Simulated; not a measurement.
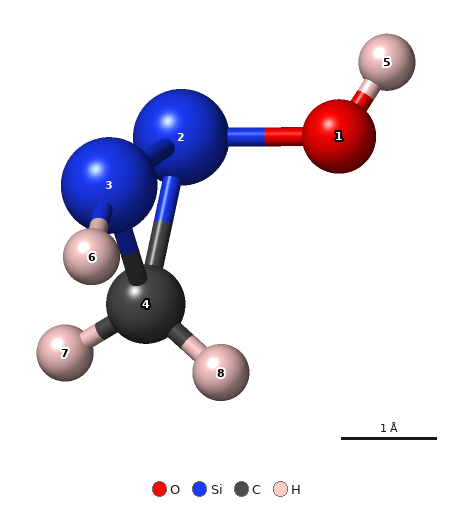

The structure as given in the input (ball-and-stick view, seen at a tilt; atoms are numbered from 1 in the order of the input). Bond lengths as drawn: C–H 1.09 Å, C–Si 1.90 to 1.95 Å, H–O 0.95 Å, H–Si 1.49 Å, O–Si 1.67 Å and Si–Si 2.32 Å.

## CH4OSi2: geometry relaxation (part 1 of 2)

CH4OSi2, SMILES O[Si]1=[SiH]C1, computed with RKS PBE0-D4/def2-TZVP.

Figures and captions count atoms from 1; the log counts them from 0 in places.

Log
```
Functional definition: PBE0
  name "PBE0"
  cite "Adamo & Barone, J. Chem. Phys. 110, 6158 (1999) doi:10.1063/1.478522"
  cite "Perdew, Burke & Ernzerhof, Phys. Rev. Lett. 77, 3865 (1996) doi:10.1103/PhysRevLett.77.3865"
  parent pbe
  parameter a = 0.25
  parameter kappa = 0.804
  parameter beta = 0.06672455060314922
  exchange = (1 - a)*pbe_x(kappa = kappa, mu = beta*pi^2/3) + a*exact_x
  correlation = pbe_c(beta = beta)
1043 factors; their error is unknown
mean field evaluation 1: about -18881.3486 eV, gradient 7.7e1 eV
mean field evaluation 2: about -18824.7527 eV, gradient 1.6e2 eV
mean field evaluation 4: about -18892.9873 eV, gradient 1.6e1 eV
mean field evaluation 8: about -18893.7626 eV, gradient 1.6e-1 eV
mean field evaluation 16: about -18893.8290 eV, gradient 7.7e-4 eV
mean field -18893.82899792 eV, -694.3354089762 hartree, gradient 2.1e-5 eV, S^2 0.000000; 0 other end points of the search recorded, 0 dependent functions left out
the calculation of the forces begins
reference -18893.82902714 eV, -694.3354100502 hartree; 23, 23 occupied and 137, 137 virtual orbitals, 1043 factors
relax step   1: F+E_penalty+E_count = -18894.00277022 eV  Δ(F+E_penalty+E_count) = +0.000e0 eV  max|allowed force component| = 1.206e0 eV/Å  Δτ_max = 0.0000 Å  (32 SCF iters, accepted)
these checks for a lower state are left out or cut short: starts, cluster_reference, orbital_swaps, neighbouring_geometries, increment
1043 factors; their error is unknown
mean field -18894.01779327 eV, -694.3423470775 hartree, gradient 1.6e-5 eV, S^2 0.000000; 0 other end points of the search recorded, 0 dependent functions left out
[... from here on the field's lines of each further geometry are left out, up to the last ...]
relax step   2: F+E_penalty+E_count = -18894.19215673 eV  Δ(F+E_penalty+E_count) = -1.894e-1 eV  max|allowed force component| = 1.065e0 eV/Å  Δτ_max = 0.1783 Å  (37 SCF iters, accepted)
relax step   3: F+E_penalty+E_count = -18894.21787542 eV  Δ(F+E_penalty+E_count) = -2.572e-2 eV  max|allowed force component| = 1.752e0 eV/Å  Δτ_max = 0.1869 Å  (39 SCF iters, accepted)
relax step   4: F+E_penalty+E_count = -18894.41835725 eV  Δ(F+E_penalty+E_count) = -2.005e-1 eV  max|allowed force component| = 5.561e-1 eV/Å  Δτ_max = 0.1999 Å  (35 SCF iters, accepted)
relax step   5: F+E_penalty+E_count = -18894.49774898 eV  Δ(F+E_penalty+E_count) = -7.939e-2 eV  max|allowed force component| = 3.792e-1 eV/Å  Δτ_max = 0.2000 Å  (37 SCF iters, accepted)
relax step   6: F+E_penalty+E_count = -18894.49799701 eV  Δ(F+E_penalty+E_count) = -2.480e-4 eV  max|allowed force component| = 9.840e-1 eV/Å  Δτ_max = 0.1961 Å  (35 SCF iters, accepted)
relax step   7: F+E_penalty+E_count = -18894.54566462 eV  Δ(F+E_penalty+E_count) = -4.767e-2 eV  max|allowed force component| = 4.133e-1 eV/Å  Δτ_max = 0.1526 Å  (32 SCF iters, accepted)
relax step   8: F+E_penalty+E_count = -18894.60075307 eV  Δ(F+E_penalty+E_count) = -5.509e-2 eV  max|allowed force component| = 2.256e-1 eV/Å  Δτ_max = 0.2000 Å  (36 SCF iters, accepted)
relax step   9: F+E_penalty+E_count = -18894.63295036 eV  Δ(F+E_penalty+E_count) = -3.220e-2 eV  max|allowed force component| = 2.990e-1 eV/Å  Δτ_max = 0.1997 Å  (32 SCF iters, accepted)
relax step  10: F+E_penalty+E_count = -18894.64013682 eV  Δ(F+E_penalty+E_count) = -7.186e-3 eV  max|allowed force component| = 6.809e-1 eV/Å  Δτ_max = 0.1960 Å  (37 SCF iters, accepted)
relax step  11: F+E_penalty+E_count = -18894.66889540 eV  Δ(F+E_penalty+E_count) = -2.876e-2 eV  max|allowed force component| = 8.162e-2 eV/Å  Δτ_max = 0.2000 Å  (36 SCF iters, accepted)
relax step  12: F+E_penalty+E_count = -18894.67682491 eV  Δ(F+E_penalty+E_count) = -7.930e-3 eV  max|allowed force component| = 1.110e-1 eV/Å  Δτ_max = 0.0594 Å  (32 SCF iters, accepted)
relax step  13: F+E_penalty+E_count = -18894.69109165 eV  Δ(F+E_penalty+E_count) = -1.427e-2 eV  max|allowed force component| = 2.918e-1 eV/Å  Δτ_max = 0.1950 Å  (36 SCF iters, accepted)
relax step  14: F+E_penalty+E_count = -18894.69961638 eV  Δ(F+E_penalty+E_count) = -8.525e-3 eV  max|allowed force component| = 4.853e-1 eV/Å  Δτ_max = 0.1671 Å  (37 SCF iters, accepted)
relax step  15: F+E_penalty+E_count = -18894.74515583 eV  Δ(F+E_penalty+E_count) = -4.554e-2 eV  max|allowed force component| = 4.810e-1 eV/Å  Δτ_max = 0.1679 Å  (32 SCF iters, accepted)
relax step  16: F+E_penalty+E_count = -18894.77386898 eV  Δ(F+E_penalty+E_count) = -2.871e-2 eV  max|allowed force component| = 3.659e-1 eV/Å  Δτ_max = 0.0969 Å  (32 SCF iters, accepted)
relax step  17: F+E_penalty+E_count = -18894.78690020 eV  Δ(F+E_penalty+E_count) = -1.303e-2 eV  max|allowed force component| = 3.350e-1 eV/Å  Δτ_max = 0.1056 Å  (33 SCF iters, accepted)
relax step  18: F+E_penalty+E_count = -18894.79137097 eV  Δ(F+E_penalty+E_count) = -4.471e-3 eV  max|allowed force component| = 5.765e-1 eV/Å  Δτ_max = 0.1051 Å  (33 SCF iters, accepted)
relax step  19: F+E_penalty+E_count = -18894.84457180 eV  Δ(F+E_penalty+E_count) = -5.320e-2 eV  max|allowed force component| = 7.860e-1 eV/Å  Δτ_max = 0.1644 Å  (37 SCF iters, accepted)
relax step  20: F+E_penalty+E_count = -18894.99496914 eV  Δ(F+E_penalty+E_count) = -1.504e-1 eV  max|allowed force component| = 9.947e-1 eV/Å  Δτ_max = 0.1956 Å  (37 SCF iters, accepted)
relax step  21: F+E_penalty+E_count = -18895.21175199 eV  Δ(F+E_penalty+E_count) = -2.168e-1 eV  max|allowed force component| = 7.357e-1 eV/Å  Δτ_max = 0.1948 Å  (38 SCF iters, accepted)
relax step  22: F+E_penalty+E_count = -18895.41027348 eV  Δ(F+E_penalty+E_count) = -1.985e-1 eV  max|allowed force component| = 4.066e-1 eV/Å  Δτ_max = 0.1958 Å  (37 SCF iters, accepted)
relax step  23: F+E_penalty+E_count = -18895.55376702 eV  Δ(F+E_penalty+E_count) = -1.435e-1 eV  max|allowed force component| = 3.891e-1 eV/Å  Δτ_max = 0.1952 Å  (31 SCF iters, accepted)
relax step  24: F+E_penalty+E_count = -18895.60760150 eV  Δ(F+E_penalty+E_count) = -5.383e-2 eV  max|allowed force component| = 5.391e-1 eV/Å  Δτ_max = 0.1935 Å  (37 SCF iters, accepted)
relax step  25: F+E_penalty+E_count = -18895.63162402 eV  Δ(F+E_penalty+E_count) = -2.402e-2 eV  max|allowed force component| = 3.328e-1 eV/Å  Δτ_max = 0.0547 Å  (31 SCF iters, accepted)
relax step  26: F+E_penalty+E_count = -18895.63161707 eV  Δ(F+E_penalty+E_count) = +6.948e-6 eV  max|allowed force component| = 5.853e-1 eV/Å  Δτ_max = 0.0958 Å  (30 SCF iters, rejected (line search))
relax step  27: F+E_penalty+E_count = -18895.64285814 eV  Δ(F+E_penalty+E_count) = -1.123e-2 eV  max|allowed force component| = 8.581e-2 eV/Å  Δτ_max = 0.0473 Å  (32 SCF iters, accepted)
relax step  28: F+E_penalty+E_count = -18895.64372019 eV  Δ(F+E_penalty+E_count) = -8.621e-4 eV  max|allowed force component| = 2.285e-2 eV/Å  Δτ_max = 0.0130 Å  (31 SCF iters, accepted)
relax step  29: F+E_penalty+E_count = -18895.64391806 eV  Δ(F+E_penalty+E_count) = -1.979e-4 eV  max|allowed force component| = 2.434e-2 eV/Å  Δτ_max = 0.0093 Å  (32 SCF iters, accepted)
relax step  30: F+E_penalty+E_count = -18895.64397362 eV  Δ(F+E_penalty+E_count) = -5.556e-5 eV  max|allowed force component| = 8.015e-3 eV/Å  Δτ_max = 0.0017 Å  (34 SCF iters, accepted)
the calculation of the forces begins
reference -18895.46592065 eV, -694.3955647769 hartree; 23, 23 occupied and 137, 137 virtual orbitals, 1043 factors
relax step  31: F+E_penalty+E_count = -18895.64397820 eV  Δ(F+E_penalty+E_count) = -4.578e-6 eV  max|allowed force component| = 1.097e-3 eV/Å  Δτ_max = 0.0012 Å  (22 SCF iters, accepted)
1043 factors; their error is unknown
mean field evaluation 256: about -18895.4659 eV, gradient 4.1e-2 eV
```

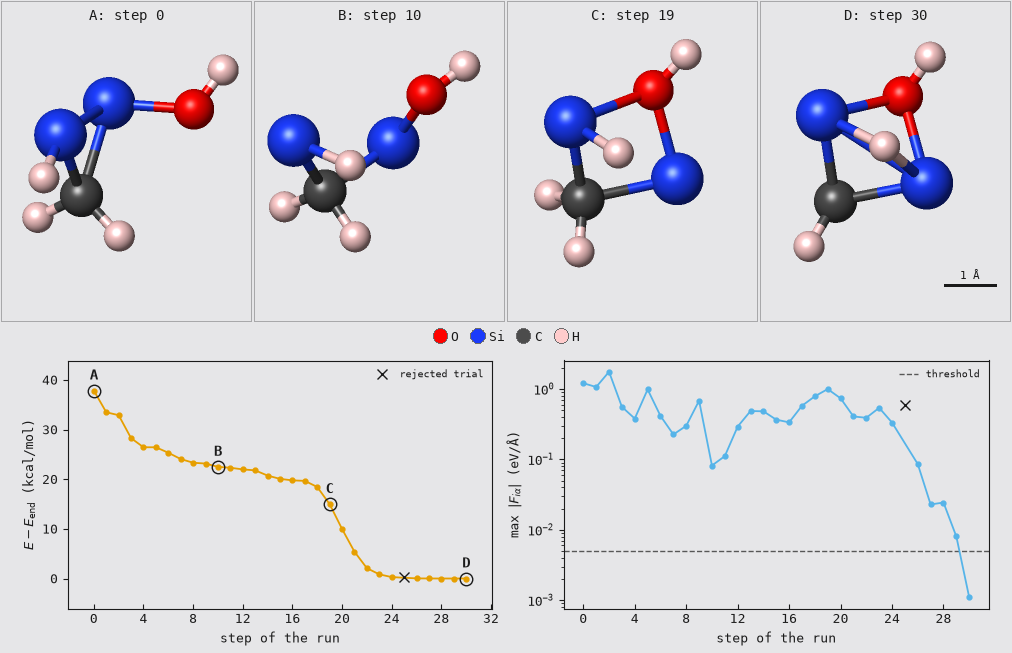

Frames of the relaxation (ball-and-stick view, seen at a tilt) above the curves, on which the letters mark them (the first geometry is step 0 here and step 1 in the log).

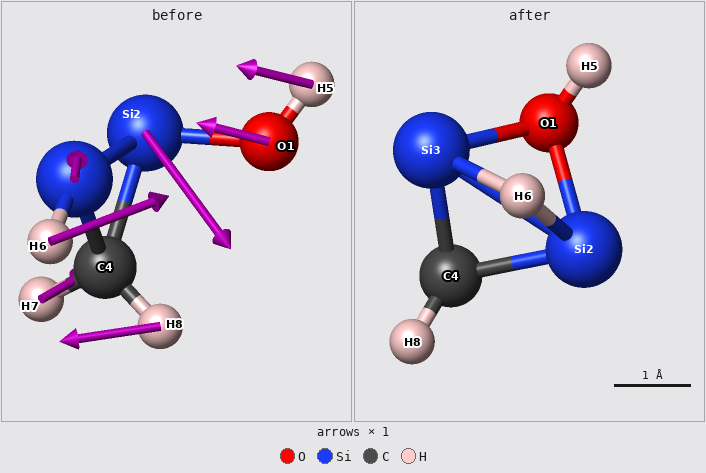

Before (left) and after (right) the relaxation, at one scale (ball-and-stick view, seen at a tilt). The pink arrows give the displacements, at true length. The largest move after the best rigid fit is that of Si2, 2.24 Å. Largest moves by element: Si 2.24 Å, H 1.84 Å, O 1.01 Å, C 0.15 Å. Among the contacts that change: Si2–H6 3.761 → 1.730 Å, O1–Si3 3.148 → 1.890 Å, Si3–H6 1.495 → 1.730 Å, O1–Si2 1.670 → 1.890 Å. New bonds form: O1–Si3 (3.15 → 1.89 Å). Among the angles that change: Si2–Si3–H6 159.6° → 45.5°, O1–Si2–Si3 102.8° → 50.1°, C4–Si3–H6 108.6° → 83.8°. After 30 geometry steps the energy has fallen by 37.8 kcal/mol. The largest force component goes from 1.2 to 0.0011 eV/Å. The line search rejected the trial step at point 25 (counted from 0) and went back. (Atoms are counted from 1 in the order of the input.)

```
mean field -18895.46589297 eV, -694.3955637597 hartree, gradient 1.2e-5 eV, S^2 0.000000; 1 other end points of the search recorded, 0 dependent functions left out
the calculation of the forces begins
reference -18895.46592065 eV, -694.3955647769 hartree; 23, 23 occupied and 137, 137 virtual orbitals, 1043 factors
Total energy: -18895.64400588 eV, -694.4021092884 hartree
Atom 0 at    -1.057834     0.930360    -0.096479 Å, force    -0.000181     0.000250    -0.000054 eV/Å
Atom 1 at     0.222884     0.167288    -1.258581 Å, force    -0.000541    -0.000438     0.001097 eV/Å
Atom 2 at     0.309860     0.515010     1.140352 Å, force    -0.000591    -0.000736    -0.000829 eV/Å
Atom 3 at     0.207875    -1.106264     0.152805 Å, force     0.000156     0.000435    -0.000089 eV/Å
Atom 4 at    -1.260232     1.863938    -0.224436 Å, force     0.000601    -0.000605     0.000044 eV/Å
Atom 5 at     1.265936     1.050425    -0.198170 Å, force     0.000249     0.000640    -0.000098 eV/Å
Atom 6 at    -0.741328    -1.628856     0.262956 Å, force     0.000503     0.000765    -0.000100 eV/Å
Atom 7 at     1.052839    -1.791891     0.221543 Å, force    -0.000196    -0.000310     0.000029 eV/Å
Dipole moment:    -0.179710     0.148497    -0.015015 e Å
```

Trajectory as extended XYZ (Å, eV, eV/Å), 31 frames, from step=1 to step=31
```
8
Properties=species:S:1:pos:R:3:forces:R:3 step=1 energy=-18894.00277
O    -0.8906    1.1642   -1.3140    0.6421  -0.0706   0.0352
Si   -1.3409    0.1467   -0.0685   -1.2064  -0.8487  -0.7948
Si    0.4344    0.3352    1.4186    0.9649  -0.1272  -0.1573
C     0.2691   -0.9453    0.0184   -0.1455   0.9047   0.6663
H    -1.4380    1.9016   -1.5589   -0.4026   0.2368   0.0436
H     1.8324    0.2877    1.9448    0.2660  -0.1308   0.1235
H     0.1032   -1.9780    0.3180   -0.4361  -0.0750   0.0268
H     1.0305   -0.9120   -0.7585    0.3177   0.1108   0.0567
8
Properties=species:S:1:pos:R:3:forces:R:3 step=2 energy=-18894.19216
O    -0.8228    1.2837   -1.2004   -1.0649   0.3041  -0.4192
Si   -1.3941    0.0398   -0.1815    0.1238   0.2649  -0.7235
Si    0.4708    0.3736    1.3488   -0.0427  -0.2290   0.4819
C     0.2697   -0.9412    0.0244    0.1445   0.3819   0.1630
H    -1.5220    1.8763   -1.5636    0.8613  -0.7428   0.6230
H     1.8670    0.2754    1.9092    0.1891  -0.0386  -0.2164
H     0.0055   -1.9597    0.3297   -0.0043   0.1273   0.0201
H     1.1260   -0.9479   -0.6666   -0.2068  -0.0677   0.0711
8
Properties=species:S:1:pos:R:3:forces:R:3 step=3 energy=-18894.21787
O    -0.8545    1.1892   -1.3585   -1.7220   1.4428   0.3097
Si   -1.3933    0.0359   -0.2251    0.1921   0.1943  -0.7374
Si    0.4661    0.3528    1.4131    0.0619  -0.0069   0.3346
C     0.2754   -0.9110    0.0487    0.0274   0.2084   0.0166
H    -1.5288    1.9389   -1.4700    1.5231  -1.7523   0.1519
H     1.9013    0.2460    1.8857    0.0679  -0.0549  -0.1835
H    -0.0094   -1.9298    0.3308    0.0227   0.0413   0.0660
H     1.1432   -0.9220   -0.6246   -0.1732  -0.0726   0.0422
8
Properties=species:S:1:pos:R:3:forces:R:3 step=4 energy=-18894.41836
O    -0.8282    1.2823   -1.2895    0.0635  -0.1740   0.2288
Si   -1.3818   -0.0346   -0.4118   -0.0601  -0.1606  -0.0398
Si    0.4342    0.3316    1.5272    0.2056  -0.0745   0.3625
C     0.2674   -0.8708    0.0954   -0.1214   0.0963  -0.5561
H    -1.5469    1.8946   -1.4677    0.0491   0.0529  -0.1302
H     1.9407    0.2126    1.7335   -0.0611   0.0987  -0.0796
H    -0.0114   -1.8914    0.3924   -0.1031   0.1265   0.1331
H     1.1261   -0.9243   -0.5795    0.0276   0.0347   0.0812
8
Properties=species:S:1:pos:R:3:forces:R:3 step=5 energy=-18894.49775
O    -0.7960    1.3190   -1.2105    0.0366  -0.3792   0.2870
Si   -1.3854   -0.0765   -0.4815    0.0600   0.0662  -0.1607
Si    0.4266    0.2117    1.6217    0.1219  -0.0739   0.1071
C     0.2492   -0.8834    0.0852    0.0521   0.1840   0.0431
H    -1.5096    1.9025   -1.4770   -0.0067   0.0912  -0.0928
H     1.9504    0.3670    1.6068   -0.1696  -0.0032  -0.0991
H    -0.0715   -1.8897    0.3976   -0.0666   0.0914   0.0385
H     1.1363   -0.9506   -0.5423   -0.0277   0.0235  -0.1229
8
Properties=species:S:1:pos:R:3:forces:R:3 step=6 energy=-18894.49800
O    -0.7499    1.3249   -1.0881   -0.4776   0.2271  -0.2547
Si   -1.3915   -0.1199   -0.5590    0.3562  -0.1319  -0.0107
Si    0.4100    0.1156    1.7262    0.9840   0.0228  -0.5017
C     0.2340   -0.8650    0.0939   -0.4499  -0.1187   0.5394
H    -1.4405    1.8716   -1.4916    0.3623  -0.0287   0.1379
H     1.9305    0.4725    1.4426   -0.8104  -0.0664   0.2710
H    -0.1156   -1.8651    0.4033    0.0699  -0.0073  -0.0535
H     1.1230   -0.9345   -0.5274   -0.0346   0.1031  -0.1277
8
Properties=species:S:1:pos:R:3:forces:R:3 step=7 energy=-18894.54567
O    -0.7153    1.3169   -1.0954   -0.3843   0.0054   0.0166
Si   -1.3846   -0.1134   -0.5384    0.1390   0.0376  -0.1697
Si    0.4423    0.0850    1.6983    0.2680   0.0630  -0.0732
C     0.2183   -0.9138    0.0979    0.1070  -0.0087   0.4133
H    -1.4003    1.9023   -1.4468    0.2906  -0.0653   0.0490
H     1.8748    0.6146    1.4434   -0.3538  -0.1810  -0.0580
H    -0.1283   -1.9186    0.3893    0.0098   0.0743  -0.0140
H     1.0931   -0.9731   -0.5481   -0.0764   0.0747  -0.1640
8
Properties=species:S:1:pos:R:3:forces:R:3 step=8 energy=-18894.60075
O    -0.7040    1.3385   -0.9907   -0.1557   0.0076   0.0925
Si   -1.3165   -0.1886   -0.7078    0.0006   0.0792  -0.1115
Si    0.4715    0.0720    1.7175   -0.0483   0.0433   0.1747
C     0.2025   -0.9313    0.1522    0.1119  -0.0642  -0.0543
H    -1.3530    1.9399   -1.3720    0.1428  -0.0532  -0.0353
H     1.7838    0.6790    1.2773    0.1448   0.1457  -0.0421
H    -0.1605   -1.9243    0.4358    0.0295  -0.1338  -0.0853
H     1.0762   -0.9851   -0.5124   -0.2256  -0.0247   0.0613
8
Properties=species:S:1:pos:R:3:forces:R:3 step=9 energy=-18894.63295
O    -0.6750    1.3448   -0.8921   -0.2548  -0.2073   0.0558
Si   -1.2782   -0.2169   -0.7719    0.2410   0.2990  -0.0615
Si    0.4894    0.0628    1.7162   -0.0050   0.0507   0.1271
C     0.1914   -0.9714    0.1798   -0.0139  -0.0003  -0.1492
H    -1.2797    1.9594   -1.3212    0.1052  -0.0446  -0.0075
H     1.6862    0.8060    1.1581    0.0898   0.1006  -0.0289
H    -0.1882   -1.9633    0.4358    0.0763  -0.1531  -0.0368
H     1.0541   -1.0215   -0.5048   -0.2385  -0.0450   0.1010
```

Time and hardware: the PBE0-D4/def2-TZVP relaxation behind this (8 atoms in its input) took 58 s (wall time) on 2 threads of Intel Xeon 6975P-C. The command was `dft run in.yaml --threads 2 --pin off --events-out ev --progress --plain --max-ram 4352MiB`. The host was shared with other jobs. The program was a development build.
